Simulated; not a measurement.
# PH− (doublet): one geometry, many settings at distance P1–H2 = 3.109 Å

What do other methods and options give for PH− (doublet) at this geometry, and how long do they take?

Program: an electronic-structure code, Gaussian basis. Level of theory: the settings change from run to run. These are calculated values, not measurements.

20 further runs of the same task are left out: 1 for a known fault of the program, 16 that didn't finish, 3 set aside as unsound or not needed.

## Step 1: The system

The geometry derives from a PBE0/def2-TZVPD stationary point (not a proven minimum). One bond is set to the value named and the two fragments are kept rigid.

2 atoms, charge -1, spin multiplicity 2.

Atoms are counted from 1 here; the program's logs count them from 0.

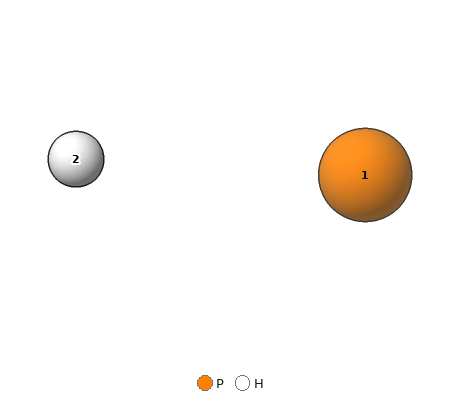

The structure; phosphorus orange, hydrogen white; atoms are numbered from 1 in the order of the file.

## Step 2: CCSD on ROHF/cc-pVDZ

File in.yaml:

```yaml
crystal:
  periodic: [false, false, false]
  atoms:
    - {symbol: P, position_ang: [0.000000, 0.000000, 0.000000]}
    - {symbol: H, position_ang: [0.000000, 0.000000, 3.109000]}
basis:
  gaussian: {orbitals: cc-pVDZ}
total_charge: -1
magnetization: {spin_polarized: false, initial_magnetization: 1}
correlation: {method: ccsd, electrons: all}
```

On the command line:

```bash
> dft run in.yaml --threads 1 --pin off --events-out ev --progress --plain --max-ram 2393MiB
```

The program printed, shortened:

```text
Functional definition: HF
  name "HF"
  cite "Fock, Z. Phys. 61, 126 (1930) doi:10.1007/BF01340294"
  parent pbe
[...]
237 factors; integrals over basis functions are off by at most 2.9e-4 eV
[...]
mean field -9282.40331207 eV, -341.1220298797 hartree, gradient 1.6e-6 eV, S^2 0.750000; 12 other end points of the search recorded, 0 dependent functions left out
[...]
determinant -9282.40331207 eV, -341.1220298797 hartree, with singles and doubles -9286.53925585 eV, -341.2740230100 hartree
determinant -9281.84768244 eV, -341.1016108675 hartree, with singles and doubles -9285.38245019 eV, -341.2315111861 hartree
determinant -9281.75273749 eV, -341.0981217047 hartree, with singles and doubles -9285.08493487 eV, -341.2205776998 hartree
determinant -9280.29783034 eV, -341.0446548533 hartree, with singles and doubles -9283.59982912 eV, -341.1660010703 hartree
unrestricted determinant -9283.77357966 eV, -341.1723862846 hartree, S^2 1.6888
reference -9282.40331207 eV, -341.1220298797 hartree; 9, 8 occupied and 14, 15 virtual orbitals, 237 factors
second order -2.97295414 eV of doubles, -0.06741225 eV of singles
cycle   1  -4.13698507 eV  change   -1.0e-3 eV  update   1.3e-2
[...]
cycle  14  -4.18251726 eV  change   -7.8e-6 eV  update   8.4e-6
Total energy: -9286.58582933 eV, -341.2757345540 hartree
```

Run time: 1.3 s. Hardware: 1 thread of Arm Neoverse V2, shared host.

From the report: correlation -4.1825 eV; T1 0.092; largest double amplitude 0.34.

## Step 3: MRCISD+Q(relaxed)(3,6)/cc-pVDZ

Edit in.yaml of step 2 so:

```diff
@@ -9,2 +9,3 @@
 magnetization: {spin_polarized: false, initial_magnetization: 1}
-correlation: {method: ccsd, electrons: all}
+correlation: {method: fic_mrcisd_q_relaxed, electrons: outside_noble_gas, active_space: {window: {electrons: 3, orbitals: 6}}}
+scf: {lower_state_search: off}
```

Launched as before.

The program printed, shortened:

```text
Functional definition: HF
  name "HF"
  cite "Fock, Z. Phys. 61, 126 (1930) doi:10.1007/BF01340294"
  parent pbe
[...]
237 factors; integrals over basis functions are off by at most 2.9e-4 eV
[...]
mean field -9282.40331207 eV, -341.1220298797 hartree, gradient 1.6e-6 eV, S^2 0.750000; 0 other end points of the search recorded, 0 dependent functions left out
reference -9282.40331207 eV, -341.1220298797 hartree; 9, 8 occupied and 14, 15 virtual orbitals, 237 factors
state -9283.97984501 eV, -341.1799663967 hartree
contracted CI cycle   1: correlation 0.00000000 eV, 0.0000000000 hartree, residual 1.08e1 eV
contracted CI cycle   2: correlation -2.49466182 eV, -0.0916771309 hartree, residual 1.65e0 eV
contracted CI cycle   3: correlation -2.56413402 eV, -0.0942301873 hartree, residual 4.80e-1 eV
contracted CI cycle   4: correlation -2.56951558 eV, -0.0944279560 hartree, residual 2.14e-1 eV
contracted CI cycle   5: correlation -2.57162411 eV, -0.0945054431 hartree, residual 1.37e-1 eV
contracted CI cycle   6: correlation -2.57235676 eV, -0.0945323675 hartree, residual 1.13e-1 eV
contracted CI cycle   7: correlation -2.57278082 eV, -0.0945479512 hartree, residual 4.97e-2 eV
contracted CI cycle   8: correlation -2.57284563 eV, -0.0945503329 hartree, residual 1.88e-2 eV
contracted CI cycle   9: correlation -2.57285795 eV, -0.0945507857 hartree, residual 9.56e-3 eV
contracted CI cycle  10: correlation -2.57286141 eV, -0.0945509127 hartree, residual 4.82e-3 eV
contracted CI cycle  11: correlation -2.57286205 eV, -0.0945509364 hartree, residual 1.89e-3 eV
contracted CI cycle  12: correlation -2.57286213 eV, -0.0945509394 hartree, residual 5.93e-4 eV
state -9283.97984501 eV, -341.1799663967 hartree; corrected -9286.71344264 eV, -341.2804242566 hartree
Total energy: -9286.71344264 eV, -341.2804242566 hartree
Checks for a lower state left out: stability, starts, cluster_reference, orbital_swaps, neighbouring_geometries, increment
```

Run time: 0.9 s. Hardware: 1 thread of Arm Neoverse V2, shared host.

From the report: 46 determinants; active occupations 1.52, 1.00, 0.47, 0.00, 0.00, 0.00.

## Step 4: CCSD on UHF/cc-pVTZ-DK

File in.yaml:

```yaml
crystal:
  periodic: [false, false, false]
  atoms:
    - {symbol: P, position_ang: [0.000000, 0.000000, 0.000000]}
    - {symbol: H, position_ang: [0.000000, 0.000000, 3.109000]}
basis:
  gaussian: {orbitals: cc-pVTZ-DK}
total_charge: -1
magnetization: {spin_polarized: true, initial_magnetization: 1}
correlation: {method: ccsd, electrons: outside_noble_gas}
```

Launched as before.

The program printed, shortened:

```text
Functional definition: HF
  name "HF"
  cite "Fock, Z. Phys. 61, 126 (1930) doi:10.1007/BF01340294"
  parent pbe
[...]
260 factors; integrals over basis functions are off by at most 1.8e-3 eV
[...]
mean field -9306.54031502 eV, -342.0090483774 hartree, gradient 1.6e-6 eV, S^2 1.690654; 26 other end points of the search recorded, 0 dependent functions left out
determinant -9306.54031502 eV, -342.0090483774 hartree, with singles and doubles -9310.17686046 eV, -342.1426889573 hartree
determinant -9306.54010528 eV, -342.0090406697 hartree, with singles and doubles -9310.17363031 eV, -342.1425702517 hartree
determinant -9306.50299693 eV, -342.0076769629 hartree, with singles and doubles -9310.16582882 eV, -342.1422835520 hartree
determinant -9306.23489418 eV, -341.9978243685 hartree, with singles and doubles -9309.95747053 eV, -342.1346265262 hartree
[...]
determinant -9306.22363844 eV, -341.9974107277 hartree, with singles and doubles -9309.94648550 eV, -342.1342228338 hartree
determinant -9306.21764485 eV, -341.9971904672 hartree, with singles and doubles -9309.95146451 eV, -342.1344058091 hartree
determinant -9305.96999879 eV, -341.9880896425 hartree, with singles and doubles -9310.08955014 eV, -342.1394803622 hartree
determinant -9305.29416392 eV, -341.9632531692 hartree, with singles and doubles -9310.09357174 eV, -342.1396281535 hartree
5 core orbitals not correlated: weight in the atoms' cores, before any rotation towards them, 1.000 or more for the frozen orbitals, at most 0.000 for the correlated occupied ones
reference -9306.54031502 eV, -342.0090483774 hartree; 4, 3 occupied and 39, 40 virtual orbitals, 260 factors
second order -2.99277775 eV of doubles, -0.00000000 eV of singles
cycle   1  -3.66999814 eV  change   -3.8e-7 eV  update   6.5e-6
Total energy: -9310.21031316 eV, -342.1439183214 hartree
Relativity: scalar
```

It took 9 s on 1 thread of Arm Neoverse V2, shared host.

From the report: ⟨S²⟩ of the determinant 1.691 (pure doublet: 0.75); correlation -3.6700 eV; T1 0.053; largest double amplitude 0.12. The determinant is far from a pure spin state, so its energy mixes those of several spin states (harmless only where they are near-degenerate, as at dissociation).

## Step 5: The runs in one table

| level | correlated | functions | energy (eV) | time |
| --- | --- | --- | --- | --- |
| CCSD on ROHF/cc-pVDZ | all | 23 | -9286.5858 | 1.3 s |
| MRCISD+Q(relaxed)(3,6)/cc-pVDZ | outside noble gas | 23 | -9286.7134 | 0.9 s |
| CCSD on UHF/cc-pVTZ-DK | outside noble gas | 48 | -9310.2103 | 9 s |

## Step 6: What came out

| quantity | value |
| --- | --- |
| runs | 3 |
| quickest | MRCISD+Q(relaxed)(3,6)/cc-pVDZ, 0.9 s |
| slowest | CCSD on UHF/cc-pVTZ-DK, 9 s |

**Reading.** Total energies in different bases, with other cores or another treatment of relativity can't be set against each other. CCSD on UHF/cc-pVTZ-DK took 10 times as long as MRCISD+Q(relaxed)(3,6)/cc-pVDZ; the jobs differ in more than the method.
